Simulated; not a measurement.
# Ca: vibrational heat capacity

Calcium (Ca, space group Fm3̄m, No. 225), with a = 5.588 Å. The phonons behind the curve were computed with PBEsol from force constants that density-functional perturbation theory gave on 4 × 4 × 4 wavevectors (a plane-wave cutoff of 420 eV and 16 × 16 × 16 k-points).

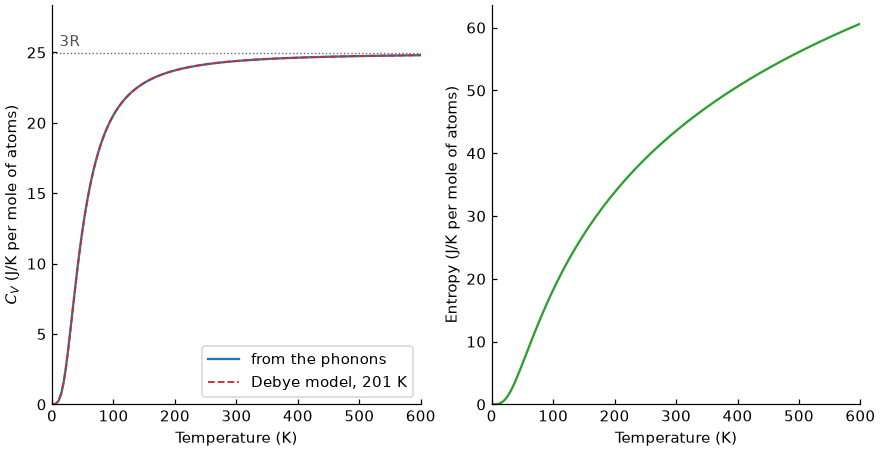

At 300 K the heat capacity is 24.4 J/K per mole of atoms, 98 % of the classical 3R = 24.9. Half of 3R is reached at 50 K and 90 % at 137 K. The highest phonon frequency is 151 cm⁻¹, which corresponds to 218 K: far below that temperature the stiffest modes are hardly excited. The dashed line is a Debye model with 201 K, taken from the second moment of the spectrum. It departs most near 38 K, where it is 0.1 J/K lower than the sum over the computed modes. The vibrational entropy at 300 K is 43.6 J/K per mole of atoms. All of this is harmonic, at constant volume.

Run time: 3.2 min on 4 threads of Intel Xeon at 2.70GHz, shared host (DFPT phonons, PBEsol, Ca, 1 atom, k-mesh 16×16×16, cutoff 420 eV, q-mesh 4×4×4).
